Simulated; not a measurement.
# The vacancy V_F in InF3 (R-3c) at charge +1

One charge state (+1) of a vacancy in InF3 (R-3c), run in a cell of 64 host atoms with 1 F taken out.

Calculated with an electronic-structure code; plane-wave PAW DFT, PBEsol; relaxation and single points of a defect supercell at fixed charge in a uniform background.

**1. Starting point**

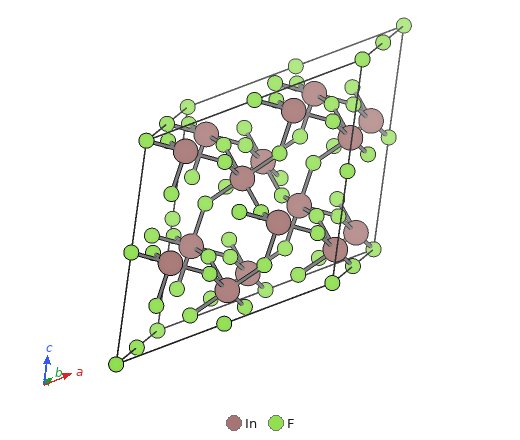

The cell as given, slightly off an axis (indium brown, fluorine green). Bonds to atoms that aren't drawn are left out. Some periodic images of atoms are drawn too.

The cell holds 63 atoms: 16 In and 47 F. Cell: a = 11.500 Å, b = 11.500 Å, c = 11.500 Å, α = 55.9°, β = 55.9°, γ = 55.9°. It derives from InF3 (space group R-3c). Nearest the centre at fractional (0.313, 0.437, 0.625): In56 at 2.08 Å, In10 at 2.08 Å, F35 at 2.93 Å, F11 at 2.93 Å, F12 at 2.93 Å, F18 at 2.93 Å, F46 at 2.95 Å, F14 at 2.95 Å. The cell carries charge +1.

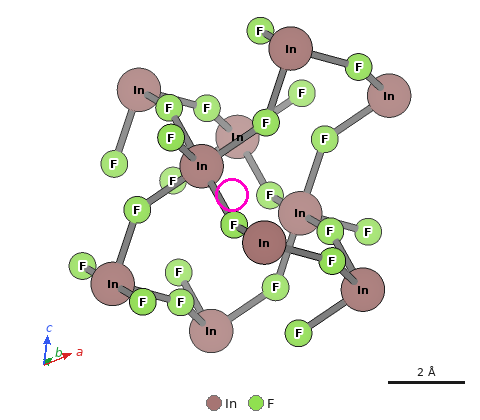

The atoms within 5 Å of the centre. A ring marks the centre wherever it is empty.

As a file:

```xyz
63
Lattice="5.3935 3.1140 9.6680 -5.3935 3.1140 9.6680 0.0000 -6.2279 9.6680" Properties=species:S:1:pos:R:3 pbc="T T T"
In    0.0000    0.0000    0.0000
In    0.0000    0.0000    7.2510
F     1.6810   -0.2024    8.4595
F    -1.0158   -1.3546    8.4595
F     0.6652   -1.5570    6.0425
F     1.0158    1.3546    6.0425
F    -1.6810    0.2024    6.0425
F    -0.6652    1.5570    8.4595
In    0.0000   -3.1140    4.8340
In    0.0000   -3.1140   12.0850
F     1.6810   -3.3163   13.2935
F    -1.0158   -4.4686   13.2935
F     0.6652   -4.6709   10.8765
F     1.0158   -1.7594   10.8765
F    -1.6810   -2.9116   10.8765
In   -2.6968    1.5570    4.8340
In   -2.6968    1.5570   12.0850
F    -1.0158    1.3546   13.2935
F    -3.7125    0.2024   13.2935
F    -2.0315    0.0000   10.8765
F    -1.6810    2.9116   10.8765
F    -4.3778    1.7594   10.8765
F    -3.3620    3.1140   13.2935
In   -2.6968   -1.5570    9.6680
In   -2.6968   -1.5570   16.9190
F    -1.0158   -1.7594   18.1275
F    -3.7125   -2.9116   18.1275
F    -2.0315   -3.1140   15.7105
F    -1.6810   -0.2024   15.7105
F    -4.3778   -1.3546   15.7105
F    -3.3620    0.0000   18.1275
In    2.6968    1.5570    4.8340
In    2.6968    1.5570   12.0850
F     4.3778    1.3546   13.2935
F     1.6810    0.2024   13.2935
F     3.3620    0.0000   10.8765
F     3.7125    2.9116   10.8765
F     1.0158    1.7594   10.8765
F     2.0315    3.1140   13.2935
In    2.6968   -1.5570    9.6680
In    2.6968   -1.5570   16.9190
F     4.3778   -1.7594   18.1275
F     1.6810   -2.9116   18.1275
F     3.3620   -3.1140   15.7105
F     3.7125   -0.2024   15.7105
F     1.0158   -1.3546   15.7105
F     2.0315    0.0000   18.1275
In    0.0000    3.1140    9.6680
In    0.0000    3.1140   16.9190
F     1.6810    2.9116   18.1275
F    -1.0158    1.7594   18.1275
F     0.6652    1.5570   15.7105
F     1.0158    4.4686   15.7105
F    -1.6810    3.3163   15.7105
F    -0.6652    4.6709   18.1275
In    0.0000    0.0000   14.5020
In    0.0000    0.0000   21.7530
F     1.6810   -0.2024   22.9615
F    -1.0158   -1.3546   22.9615
F     0.6652   -1.5570   20.5445
F     1.0158    1.3546   20.5445
F    -1.6810    0.2024   20.5445
F    -0.6652    1.5570   22.9615
```

The host's dielectric constants go in as inputs: (2.34, 2.34, 2.39) for the electrons alone, (6.02, 6.02, 6.89) with the ions, from a response run on this crystal (DFPT, PBEsol) at that run's own cell.

The cell's shortest repeat is 10.8 Å.

**2. Geometry, PBEsol**

Random displacements of about 0.05 Å break the site symmetry at the start, so that the relaxation can reach a distorted minimum if there is one. Forces are taken at one point at (¼, ¼, ¼). The cell holds 1 electron fewer than the neutral one, with a uniform background that keeps it neutral on the whole.

qp1.relax/input.yaml

```yaml
crystal:
  lattice:
    - [2.69676968, 1.5569807, 4.83400228]
    - [-2.69676968, 1.5569807, 4.83400228]
    - [0.0, -3.1139614, 4.83400228]
  atoms:
    - { symbol: In, position: [0.0, 0.0, 0.0] }
    - { symbol: In, position: [0.5, 0.5, 0.5] }
    - { symbol: F, position: [0.87334068, 0.25, 0.62665932] }
    - { symbol: F, position: [0.25, 0.62665932, 0.87334068] }
    - { symbol: F, position: [0.37334068, 0.12665932, 0.75] }
    - { symbol: F, position: [0.75, 0.37334068, 0.12665932] }
    - { symbol: F, position: [0.12665932, 0.75, 0.37334068] }
    - { symbol: F, position: [0.62665932, 0.87334068, 0.25] }
  supercell: [2, 2, 2]
  defects: [{ vacancy: 15 }]
total_charge: 1
basis:
  ecutwfc: 420
  xc_grid: 2
hamiltonian:
  xc: pbesol
kpoints:
  mp_grid: { grid: [1, 1, 1], shift: [0.25, 0.25, 0.25] }
scf:
  occupations: { method: fixed }
  max_iter: 80
output:
  forces: true
  charged_corrections: { epsilon: [2.34, 2.34, 2.39], static_epsilon: [6.02, 6.02, 6.89] }
relax:
  f_tol: 0.02
  max_steps: 80
  random_displacement: { amplitude: 0.05, seed: 9570 }
checkpoint:
  write: "../qp1.relax.run"
  compress: false
  write_wavefunctions: true
  write_every: 100000
```

Launch:

```sh
> dft run input.yaml --threads 4 --pin off --max-ram 7536MiB --backend cpu --events-out ev --progress --plain --runs-dir out
```

Numbers of over 12 decimals in the logs are rounded to 6 here.

Output:

```text
[... repeated set-up lines and file paths are left out, and long positions are rounded to six places ...]
Engine: dft, aarch64-unknown-linux-gnu
Pseudopotentials: kind: paw
Pseudopotential: In, paw, valence charge 13, recommended cutoff 420 eV (normal), In.paw
Pseudopotential: F, paw, valence charge 7, recommended cutoff 420 eV (normal), F.paw
Functional definition: PBEsol
  exchange = pbesol_x
  correlation = pbesol_c
Crystal: 63 atoms, lattice volume = 974.261 Å³
Basis set: ecut = 420 eV, 19017 PW (Γ), exchange–correlation on 160×160×160 points (8 copies of the dense FFT grid, shifted against one another)
Bands: 331, of which v1, the nominal top of the filled ones, is band 268 counted from 1 (267 counted from 0)
Symmetry: 1 space group operations
k-points: 1
Non-local potential: In, projectors of the file, l = 0: 2, l = 1: 2, l = 2: 2, l = 3: 2
Non-local potential: F, projectors of the file, l = 0: 2, l = 1: 2, l = 2: 1
PAW form: soft (Blöchl's): semilocal exchange-correlation on the pseudo side does not see the compensation charge
PAW frozen core: In, regenerated for the run's functional, and the local potential with it (the file was generated under x = pbe(κ = 0.804, μ = 0.219515), c = pbe(β = 0.066725))
PAW frozen core: F, regenerated for the run's functional, and the local potential with it (the file was generated under x = pbe(κ = 0.804, μ = 0.219515), c = pbe(β = 0.066725))
PAW one-centre angular grid: In, 590 points (default); XC on 64 Gauss nodes
PAW one-centre angular grid: F, 110 points (default); XC on 64 Gauss nodes
Initial density: superposition of atomic densities (neutral atoms scaled as one to the charged cell's electrons: chi_scale 0, normalization atom), corrected by the library's trained network
Initial wavefunctions: pseudopotential atomic-orbital guess
Functional: x = pbesol(κ = 0.804, μ = 0.123457), c = pbesol(β = 0.046)
SCF iter   1: F=—  HF=-126054.379944 eV  |F-HF|=—  |Δ(HF+E_count)|=         —  Δρ=8.77e-3  dr2=8.91e-1  ethr=1.77e-3  ⟨swp⟩=5.0  Hψ=980  notcnv=0  defer=61
preconditioner: auto → Resta (q_TF=auto, 2.470 Å⁻¹)  ε∞=3.4  [insulator: Δε(μ)=3.205 eV  Ē_g=17.847 eV  n_scr=258 (ndim 8)  ℏωp=27.5 eV  f_vac=0.222  ε∞_Penn≈3.4]
SCF iter   2: F=—  HF=-126054.169143 eV  |F-HF|=—  |Δ(HF+E_count)|=   2.11e-1  Δρ=2.47e-3  dr2=2.15e-1  ethr=1.66e-4  ⟨swp⟩=2.0  Hψ=580  notcnv=0  defer=61
SCF iter   3: F=—  HF=-126054.118876 eV  |F-HF|=—  |Δ(HF+E_count)|=   5.03e-2  Δρ=1.60e-3  dr2=6.39e-2  ethr=4.01e-5  ⟨swp⟩=3.0  Hψ=497  notcnv=0  defer=61
SCF iter   4: F=—  HF=-126054.107438 eV  |F-HF|=—  |Δ(HF+E_count)|=   1.14e-2  Δρ=5.65e-4  dr2=3.67e-3  ethr=1.19e-5  ⟨swp⟩=3.0  Hψ=497  notcnv=0  defer=61
SCF iter   5: F=—  HF=-126054.109712 eV  |F-HF|=—  |Δ(HF+E_count)|=   2.27e-3  Δρ=4.50e-4  dr2=1.33e-3  ethr=6.85e-7  ⟨swp⟩=3.0  Hψ=602  notcnv=0  defer=61
SCF iter   6: F=—  HF=-126054.109983 eV  |F-HF|=—  |Δ(HF+E_count)|=   2.71e-4  Δρ=1.17e-4  dr2=1.31e-4  ethr=2.48e-7  ⟨swp⟩=2.0  Hψ=540  notcnv=0  defer=61
SCF iter   7: F=—  HF=-126054.110201 eV  |F-HF|=—  |Δ(HF+E_count)|=   2.18e-4  Δρ=3.40e-5  dr2=1.43e-5  ethr=2.45e-8  ⟨swp⟩=2.0  Hψ=539  notcnv=0  defer=61
SCF iter   8: F=-126054.110243 eV  HF=-126054.110244 eV  |F-HF|=3.87e-7  |Δ(HF+E_count)|=   4.24e-5  Δρ=3.28e-5  dr2=6.76e-6  ethr=1.87e-9  ⟨swp⟩=4.0  Hψ=926  notcnv=0
SCF 1 converged in 8 iterations: F = -126054.110243 eV  dr2 = 6.76e-6
  greatest PAW one-centre occupation: 0.993 electrons in one spin orbital (limit 2), on the In atom at site 15 (counted from 0), in its partial waves of l = 2
relax step   1: F+E_penalty+E_count = -126054.11024324 eV  Δ(F+E_penalty+E_count) = +0.000e0 eV  max|allowed force component| = 2.010e0 eV/Å  Δτ_max = 0.0000 Å  (8 SCF iters, dr2 threshold 1.00e-5 eV, accepted)
[... the SCF cycles and remarks between the steps are left out from here to the last step ...]
relax step   2: F+E_penalty+E_count = -126055.58392562 eV  Δ(F+E_penalty+E_count) = -1.474e0 eV  max|allowed force component| = 6.775e-1 eV/Å  Δτ_max = 0.1996 Å  (7 SCF iters, dr2 threshold 1.00e-4 eV, accepted)
relax step   3: F+E_penalty+E_count = -126055.85545370 eV  Δ(F+E_penalty+E_count) = -2.715e-1 eV  max|allowed force component| = 5.030e-1 eV/Å  Δτ_max = 0.2000 Å  (7 SCF iters, dr2 threshold 2.87e-5 eV, accepted)
relax step   4: F+E_penalty+E_count = -126055.97172463 eV  Δ(F+E_penalty+E_count) = -1.163e-1 eV  max|allowed force component| = 4.920e-2 eV/Å  Δτ_max = 0.1436 Å  (6 SCF iters, dr2 threshold 2.88e-5 eV, accepted)
relax step   5: F+E_penalty+E_count = -126055.97393836 eV  Δ(F+E_penalty+E_count) = -2.214e-3 eV  max|allowed force component| = 2.787e-2 eV/Å  Δτ_max = 0.0313 Å  (8 SCF iters, accepted)
SCF iter   1: F=—  HF=-126055.976347 eV  |F-HF|=—  |Δ(HF+E_count)|=         —  Δρ=1.04e-3  dr2=4.00e-3  ethr=7.03e-6  ⟨swp⟩=5.0  Hψ=738  notcnv=0  defer=61
SCF iter   2: F=—  HF=-126055.975046 eV  |F-HF|=—  |Δ(HF+E_count)|=   1.30e-3  Δρ=4.33e-4  dr2=5.28e-4  ethr=7.46e-7  ⟨swp⟩=2.0  Hψ=435  notcnv=0  defer=61
SCF iter   3: F=—  HF=-126055.974952 eV  |F-HF|=—  |Δ(HF+E_count)|=   9.41e-5  Δρ=8.08e-5  dr2=2.16e-5  ethr=9.86e-8  ⟨swp⟩=2.0  Hψ=504  notcnv=0  defer=55
SCF iter   4: F=—  HF=-126055.974619 eV  |F-HF|=—  |Δ(HF+E_count)|=   3.33e-4  Δρ=3.67e-5  dr2=7.79e-6  ethr=4.03e-9  ⟨swp⟩=2.0  Hψ=544  notcnv=0  defer=55
SCF iter   5: F=—  HF=-126055.974620 eV  |F-HF|=—  |Δ(HF+E_count)|=   6.22e-7  Δρ=6.72e-6  dr2=5.76e-7  ethr=1.45e-9  ⟨swp⟩=2.0  Hψ=544  notcnv=0  defer=55
SCF iter   6: F=—  HF=-126055.974620 eV  |F-HF|=—  |Δ(HF+E_count)|=   2.94e-7  Δρ=4.74e-6  dr2=1.49e-7  ethr=1.87e-11  ⟨swp⟩=4.0  Hψ=1084  notcnv=0
SCF iter   7: F=-126055.974620 eV  HF=-126055.974620 eV  |F-HF|=1.27e-8  |Δ(HF+E_count)|=   9.63e-9  Δρ=1.64e-6  dr2=2.12e-8  ethr=1.87e-11  ⟨swp⟩=4.0  Hψ=891  notcnv=0
SCF 6 converged in 7 iterations: F = -126055.974620 eV  dr2 = 2.12e-8
relax step   6: F+E_penalty+E_count = -126055.97462012 eV  Δ(F+E_penalty+E_count) = -6.818e-4 eV  max|allowed force component| = 2.285e-3 eV/Å  Δτ_max = 0.0118 Å  (7 SCF iters, accepted)
NSCF: frozen V_eff on 1 k-points
the band table was solved once a step of the walk had ended and its energy, with any forces and stress, was formed, with the checks that follow a solve (1362 applications of the Hamiltonian). They found nothing against the state; [...]
SCF converged after 7 iterations
Free energy (F): -126055.974620 eV
Harris-Foulkes:  -126055.974620 eV  (|F-HF|=1.27e-8)
Internal energy: -126055.974620 eV  (E = F + TS)
E sigma→0 (E₀):  -126055.974620 eV
Fermi energy:    0.882090 eV
--- Per-component energies (eV) ---
  E_band       = -3422.508151
  E_kinetic    = 13582.986930
  E_local      = -53184.507534  (includes V_loc(G=0)·N_el)
  E_nonlocal   = 9454.296120
  E_hartree    = 20567.675184
  E_xc         = -7033.703642
  E_vxc        = -6270.163648  (∫ρ·V_xc dr)
  E_paw        = -74581.750712  (= ΣΔE_a)
  E_vpaw       = -8140.564841  (= ΣTr[D̂ρ^β])
  E_aug_tail   = 0.096081  (compensation charges beyond the density's cutoff)
  E_ewald      = -34866.836289
  E_core_change = 5.769244  (= ΣΔE_core)
  E_smearing   = -0.000000  (= −TS)
  E_closure    = 0.000000  (closes the sum)
  E_deformation_potential = 11.154315  (in the stress; not in F)
  Σ components = -126055.974620   (vs F -126055.974620, Δ=0.00e0)
--- Forces (eV/Å), atoms counted from 1 ---
  atom   1  In    -0.00019027     0.00152426     0.00202820
  atom   2  In     0.00178166     0.00042286     0.00026414
  [... 7 atoms left out ...]
  atom  10  In     0.00006528     0.00136898     0.00131638
  atom  11  F      0.00052367    -0.00101235    -0.00088728
  atom  12  F     -0.00088882    -0.00076388     0.00073898
  [... 1 atom left out ...]
  atom  14  F      0.00064360    -0.00129189    -0.00132705
  atom  15  F      0.00008232     0.00063535    -0.00007455
  [... 2 atoms left out ...]
  atom  18  F     -0.00061064     0.00093681    -0.00046817
  [... 10 atoms left out ...]
  atom  29  F     -0.00035767    -0.00034624    -0.00017552
  [... 5 atoms left out ...]
  atom  35  F      0.00007843     0.00087200     0.00081999
  [... 10 atoms left out ...]
  atom  46  F      0.00106000     0.00144198     0.00139276
  [... 9 atoms left out ...]
  atom  56  In    -0.00006184    -0.00217004    -0.00108686
  [... 7 atoms left out ...]
  max |Σ_I F_I| component: 1.00e-5 eV/Å
--- Charged-cell corrections in eV (Makov–Payne, q = +1.000 e, ε = [6.020, 6.020, 6.890]) ---
  F (periodic)     = -126055.974620  (uncorrected; the corrections below are reported, never added to it)
  E_corr1          = +0.333087  (monopole, q²α_M/2ε̄L, of the cell on which ε is isotropic)
  F Makov-Payne    = -126055.641533  (F + E_corr1; no measured alignment; for a localised charge, not one spread in a band: unchecked)
  no potential alignment in this run, which stands beside a crystal: run the host's input off dft write-host-input, and read the two finished runs by dft place-levels (neither reads a slab, a wire or a sheet, whose cell leaves a vacuum)
--- Band table (eV) ---
  k-point 0: bands = ["-19.5418", "-19.5055", "-19.3262", "-19.2809", [... 323 left out ...] "14.5125", "14.5516", "14.6500", "14.7665"]
--- Relaxed structure (6 steps of the walk, 6 accepted, 0 SCFs on fresh bases) ---
  F+E_penalty+E_count = -126055.97462012 eV   max|allowed force component| = 2.285e-3 eV/Å
  atoms:
    - { symbol: In, position: [-0.007092, -0.006682, 0.008452] }
    - { symbol: In, position: [0.247464, 0.252006, 0.250692] }
    [... 7 atoms left out ...]
    - { symbol: In, position: [0.240881, 0.220758, 0.769706] }
    - { symbol: F, position: [0.428818, 0.137774, 0.813288] }
    - { symbol: F, position: [0.130259, 0.320893, 0.922899] }
    [... 1 atom left out ...]
    - { symbol: F, position: [0.374182, 0.184732, 0.570398] }
    - { symbol: F, position: [0.074263, 0.376320, 0.682700] }
    [... 2 atoms left out ...]
    - { symbol: F, position: [0.428454, 0.619123, 0.328209] }
    [... 10 atoms left out ...]
    - { symbol: F, position: [0.373121, 0.675107, 0.568372] }
    [... 5 atoms left out ...]
    - { symbol: F, position: [0.611673, 0.320551, 0.437775] }
    [... 10 atoms left out ...]
    - { symbol: F, position: [0.564634, 0.375234, 0.680676] }
    [... 9 atoms left out ...]
    - { symbol: In, position: [0.528665, 0.508507, 0.481333] }
    [... 7 atoms left out ...]
```

It took 1.7 min on 4 threads of Arm Neoverse V1, shared host; peak memory 2.1 GiB; 6.6 min of CPU time.

The steps of the relaxation:

```csv
step,energy less that of the first step (eV),largest force component (eV/Å)
1,0.0000,2.0098
2,-1.4737,0.6775
3,-1.7452,0.5030
4,-1.8615,0.0492
5,-1.8637,0.0279
6,-1.8644,0.0023
```

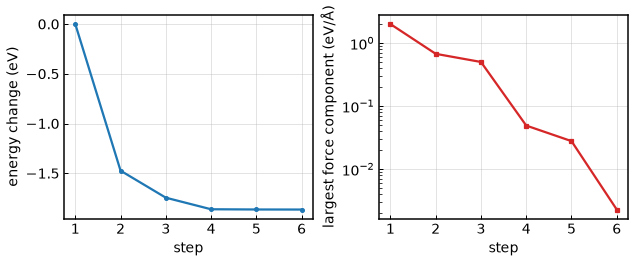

Energy and largest force along the relaxation.

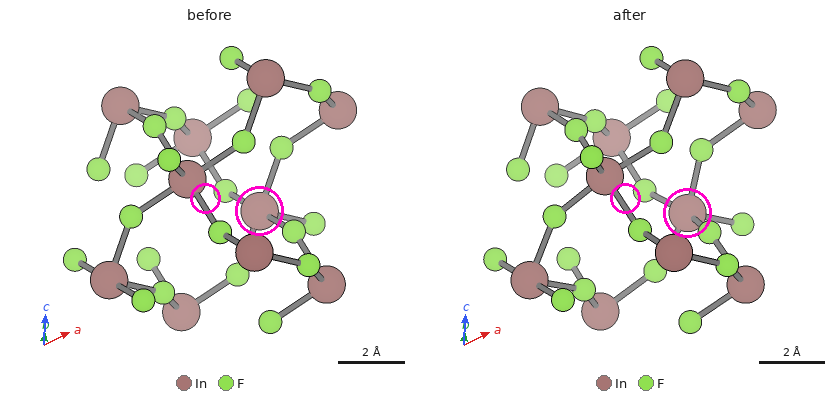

Before and after: the atoms that start within 5 Å of the centre. In56, which moves most, is ringed if it is among them. A ring with no atom in it marks the empty centre.

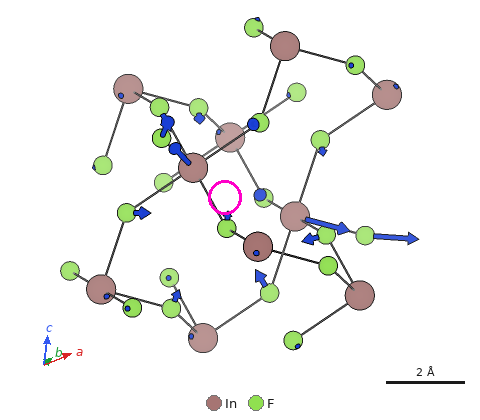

Displacements in the relaxation from the typed sites near the centre, exaggerated, the mean shift taken out; the longest in the cell stands for 0.32 Å. A ring marks the centre wherever it is empty.

The atoms that moved most (Å, from the sites as typed, ahead of the random displacement, the mean shift of all atoms taken out):

```csv
atom,dx,dy,dz,length
In56,0.113,0.237,0.180,0.318
In10,0.113,-0.237,-0.180,0.318
F52,0.225,0.153,0.110,0.293
F13,0.225,-0.153,-0.110,0.293
F55,-0.192,0.000,0.000,0.192
F50,-0.033,0.087,0.094,0.133
F27,-0.033,-0.087,-0.094,0.132
F18,-0.009,-0.131,0.008,0.132
```

The largest force component ends at 0.0023 eV/Å, within the tolerance of 0.02 eV/Å. The energy fell by 1.86 eV, counted from the randomly displaced start.

The atoms nearest to the centre after the run:

```csv
atom,distance (Å)
In56,2.393
In10,2.401
F18,2.799
F12,2.809
F35,2.829
F29,2.833
F11,2.835
F15,2.839
```

(Continued in part 2 of 2.)

[Logs are printed without paths, hosts, clocks, repeated set-up lines and the standing remarks that a program may print on its own settings, such as how far it seeks lower states.]

[Hosts, paths, dates, database ids (printed as entryN), source tags and the programs' standing remarks are cut or masked in the printed files.]

[A defect's name tells the site on which it was built; relaxed atoms can leave that site.]

[For some hosts the program warned that the k-mesh of the response run may be too coarse for force constants and the static dielectric constant; such warnings are not shown here.]
